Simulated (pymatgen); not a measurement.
# SF₆ with part of its S replaced by Se

SF₆ in the trigonal space group P3̄m1; a = 8.010 Å and c = 4.830 Å. Kinematic patterns for Cu Kα₁ radiation (1.5406 Å), with 5 %, 20 % and 40 % of the S atoms replaced at random by Se. Each pattern is scaled to its strongest line.

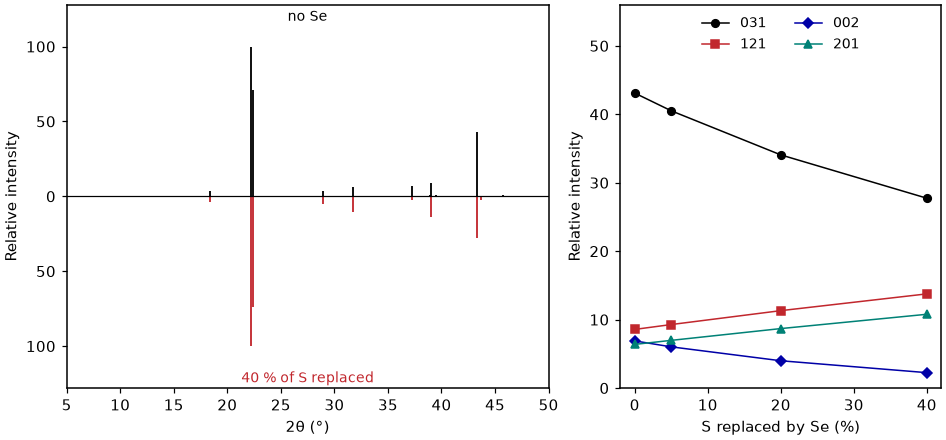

(031) at 43.35° changes most, from 43 % of the strongest line to 28 %. Se has 34 electrons, S 16, so the site scatters X-rays more strongly, and lines in which it adds to or cancels the other atoms grow or fade. The cell was kept fixed, so the lines stay where they are; in a real solid solution the lattice constants would change too and shift them.

Values given without a source come from calculations.

Wall times of the underlying runs (pymatgen, X-ray powder pattern, SF6): 4 runs, 1.4 to 1.5 s each, on 1 thread of Arm Neoverse V2, shared host.
